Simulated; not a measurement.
# ZnGeP2 (P-4m2): phonons and vibrational spectra, part 2 of 2

How does ZnGeP2 (P-4m2) vibrate, and is this structure a minimum?

DFT LDA, scalar-relativistic, plane waves, PAW.

So far. Step 4 (Tight relaxation): The largest force component left is 0.40 meV/Å and the pressure is -0.004 GPa, within the tolerances set. The cell now holds 19.16 Å³/atom. The relaxed cell has a = 3.770, c = 5.392 Å (conventional setting).

## 5. Modes at Γ

The zone centre is the only wavevector solved here; it holds the modes that light can see, as far as symmetry allows. No field response is asked.

Contents of input.yaml:

```yaml
crystal:
  lattice:
    - [3.7696263083, 0.0, 0.0]
    - [0.0, 3.7696263083, 0.0]
    - [0.0, 0.0, 5.3924340553]
  atoms:
    - { symbol: Zn, position: [0.0, 0.0, 0.0] }
    - { symbol: Ge, position: [0.5, 0.5, 0.5] }
    - { symbol: P, position: [0.0, 0.5, 0.243657739] }
    - { symbol: P, position: [0.5, 0.0, 0.756342261] }
kpoints:
  mp_grid: { grid: [8, 8, 6] }
hamiltonian:
  xc: lda
scf:
  occupations: { method: gaussian, width: 0.01 }
output:
  eigenvalues: true
phonons:
  method: dfpt
```

The run is started by

```bash
$ dft run input.yaml --threads 4 --pin off --max-ram 7168MiB --backend cpu --events-out ev --progress --plain --runs-dir out
```

Numbers of over 12 decimals in the logs are rounded to 6 here.

The log of the run:

```text
zone centre: on kpoints.mp_grid the ground state, and the responses unless they are solved on pairs of k-points, stand on 100 of the mesh's 384 k-points, reduced under 4 symmetry operations, with k and −k counted as one. Each operation leaves every solved displacement unchanged or reverses it
[...]
Crystal: 4 atoms, lattice volume = 76.627 Å³
Basis set: ecut = 420 eV, 1475 PW (Γ), exchange–correlation on 54×54×80 points (8 copies of the dense FFT grid, shifted against one another)
Bands: 22, of which v1, the nominal top of the filled ones, is band 18 counted from 1 (17 counted from 0)
Symmetry: 8 space group operations
k-points: 100 of 384 (irreducible under 4 space group operations, time reversal used)
[...]
SCF iter   1: F=—  HF=-8914.672211 eV  |F-HF|=—  |Δ(HF+E_count)|=         —  Δρ=5.27e-3  dr2=1.63e-2  ethr=1.77e-3  ⟨swp⟩=7.0  Hψ=11962  notcnv=0
[...]
SCF iter  11: F=-8914.664537 eV  HF=-8914.664537 eV  |F-HF|=1.82e-12  |Δ(HF+E_count)|=  1.09e-11  Δρ=3.53e-8  dr2=1.14e-12  ethr=1.00e-12  ⟨swp⟩=7.4  Hψ=11693  notcnv=0
SCF 1 converged in 11 iterations: F = -8914.664537 eV  dr2 = 1.14e-12
[...]
DFPT response loops at Γ: preconditioner auto → Resta (q_TF=auto, 2.406 Å⁻¹)  ε∞=22.9 (no band partly filled); β = 1.00, the filter's whole step (`scf.mixing.beta` (0.50) is not read by the response loops at its default; to damp them type it under 1.00, their step now; it binds the ground state too); Broyden in place of MSR1
SCF converged after 11 iterations
Free energy (F): -8914.664537 eV
[...]
Internal energy: -8914.664537 eV  (E = F + TS)
E sigma→0 (E₀):  -8914.664537 eV
Fermi energy:    7.894441 eV
[...]
--- Band table (eV; the first three rows and the last of 100) ---
  k-point 0: bands = [... 14 lower, 4.3620, 7.6328, 7.8375, 7.8375, 8.1402, 8.6007, 10.5682, 11.0212]
  k-point 1: bands = [... 14 lower, 4.4704, 6.6394, 7.4624, 7.4624, 8.4973, 8.8550, 11.0951, 11.3611]
  k-point 2: bands = [... 14 lower, 4.7454, 5.2661, 6.7951, 6.7951, 8.6450, 9.1753, 11.2165, 12.0081]
  k-point 99: bands = [... 14 lower, 3.1537, 3.7411, 3.7411, 4.3201, 11.0621, 11.8358, 11.8358, 12.7830]
--- Phonons (Γ-DFPT): 7 representative perturbations + reference, on 100 of 384 k-points (Σ response iterations 23) ---
  k mesh reduced under 4 symmetry operations, with k and −k counted as one. Each operation leaves every solved displacement unchanged or reverses it
  ASR residual: 3.072e-5 → 0.000e0 eV/Å²; symmetrization residual: 3.218e-6 eV/Å²
  ASR residual per site (eV/Å²): 3.07e-5 1.30e-5 2.96e-5 2.96e-5
  Γ frequencies (cm⁻¹): 0.00 0.00 0.00 93.67 93.67 231.05 351.41 351.41 356.60 356.60 364.39 381.37
  non-analytic LO–TO correction: not included (Born effective charges unavailable; polar crystals: no LO–TO splitting at Γ)
```

It took 92 s on 4 threads of Arm Neoverse N1, shared host; peak memory 0.91 GiB.

Numbers from this step:

```yaml
sum_rule_residual_before_enforcement: 3.07e-5 eV/Å²
point_group: -42m
highest_optical_mode_at_the_zone_centre_no_lo_to_term: 381.4 cm⁻¹
lowest_optical_zone_centre_mode: 93.67 cm⁻¹
```

Without the LO-TO term. Patterns of degenerate modes are one choice out of their space. Modes at Γ, with each element's share of the kinetic energy:

| mode | frequency (cm⁻¹) | symmetry | Zn % | Ge % | P % |
| --- | --- | --- | --- | --- | --- |
| 1 | 0.0 | acoustic | 33 | 36 | 31 |
| 2 | 0.0 | acoustic | 33 | 36 | 31 |
| 3 | 0.0 | acoustic | 33 | 36 | 31 |
| 4 | 93.7 | E | 41 | 36 | 23 |
| 5 | 93.7 | E | 41 | 36 | 23 |
| 6 | 231.1 | B2 | 65 | 30 | 6 |
| 7 | 351.4 | E | 10 | 13 | 77 |
| 8 | 351.4 | E | 10 | 13 | 77 |
| 9 | 356.6 | E | 16 | 15 | 69 |
| 10 | 356.6 | E | 16 | 15 | 69 |
| 11 | 364.4 | A1 | 0 | 0 | 100 |
| 12 | 381.4 | B2 | 3 | 34 | 63 |

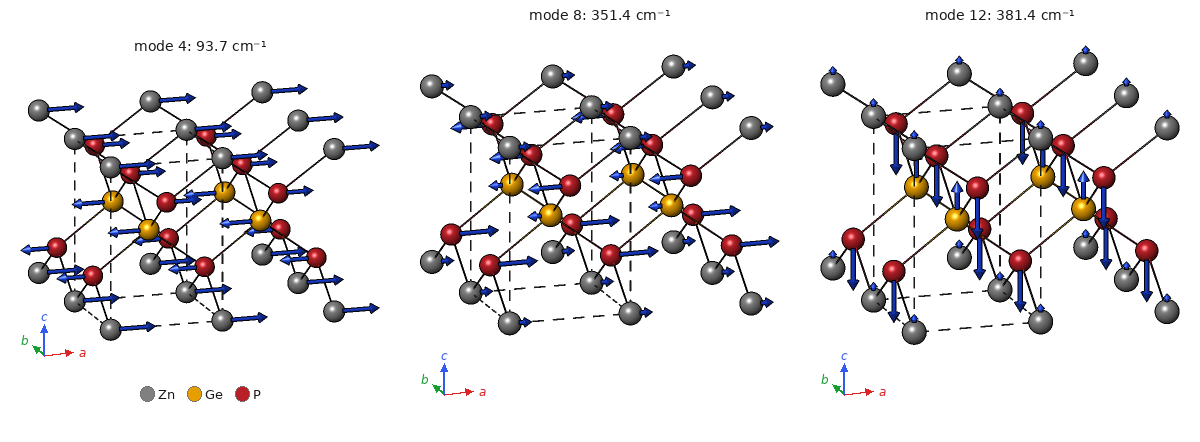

Displacement patterns of modes 4, 8 and 12 at Γ; arrows are exaggerated. 2×2×1 cells are drawn. Some periodic images of atoms are drawn too.

Before it was imposed, the acoustic sum rule was missed by 3.1e-5 eV/Å². Small misses are needed for a sound result but don't prove that mesh and cutoff are converged. The lowest optical mode is real, 93.7 cm⁻¹.

## 6. Isotope substitution, element Ge, natural mass 72.63 amu

An isotope changes the mass and not the force constants, so no new electronic calculation is needed; the shifts show which modes move this element.

The same force constants with the mass of Ge changed from 72.630 to 75.921 u (phonopy, no LO-TO term). Both lists are sorted by frequency; levels can cross, so a row need not hold one and the same mode. Modes under 3 cm⁻¹ are left out. Isotope shifts, by row:

| q | rank | natural mass (cm⁻¹) | changed mass (cm⁻¹) |
| --- | --- | --- | --- |
| 0 0 0 | 4 | 93.67 | 92.93 |
| 0 0 0 | 5 | 93.67 | 92.93 |
| 0 0 0 | 6 | 231.1 | 229.5 |
| 0 0 0 | 7 | 351.4 | 350.2 |
| 0 0 0 | 8 | 351.4 | 350.2 |
| 0 0 0 | 9 | 356.6 | 355.7 |
| 0 0 0 | 10 | 356.6 | 355.7 |
| 0 0 0 | 11 | 364.4 | 364.4 |
| 0 0 0 | 12 | 381.4 | 378.6 |

A mode of this element alone would shift by -2.19 %. The highest zone-centre frequency without the field goes from 381.4 to 378.6 cm⁻¹ (-0.7 %). The product of the frequency ratios over all optical modes at Γ is 0.959; the product rule, (m/m′)^(3k/2) (M′/M)^(3/2) with k = 1 such atoms and M the mass of the cell, gives 0.959.

## 7. Another isotope, element Zn, natural mass 65.38 amu

The same for Zn, from 65.38 to 67.92 u.

A mode of this element alone would shift by -1.89 %. The highest zone-centre frequency without the field goes from 381.4 to 381.2 cm⁻¹ (-0.0 %). The product of the frequency ratios over all optical modes at Γ is 0.962; the product rule, (m/m′)^(3k/2) (M′/M)^(3/2) with k = 1 such atoms and M the mass of the cell, gives 0.962.

## 8. Summary of results

- space group after relaxation (within 0.01 Å): P-4m2
- volume per atom: 19.2 Å³
- gap on the k-mesh: 0.114 eV
- highest optical mode at the zone centre (no LO-TO term): 381 cm⁻¹
- lowest optical zone-centre mode: 93.7 cm⁻¹
- imaginary modes at Γ (the only wavevector solved): none

In words: The structure is stable against zone-centre distortions, since no mode there is imaginary; runs at other wavevectors are not part of this account. Without the field, the optical modes at Γ span 94 to 381 cm⁻¹. The dispersion is not part of this account. These are harmonic frequencies at zero temperature: anharmonic shifts, linewidths and thermal expansion are left out.

[Logs are printed without paths, hosts, clocks, repeated set-up lines and the standing remarks that a program may print on its own settings, such as how far it seeks lower states.]

[Hosts, paths, dates, database ids (printed as entryN), source tags and the programs' standing remarks are cut or masked in the printed files.]
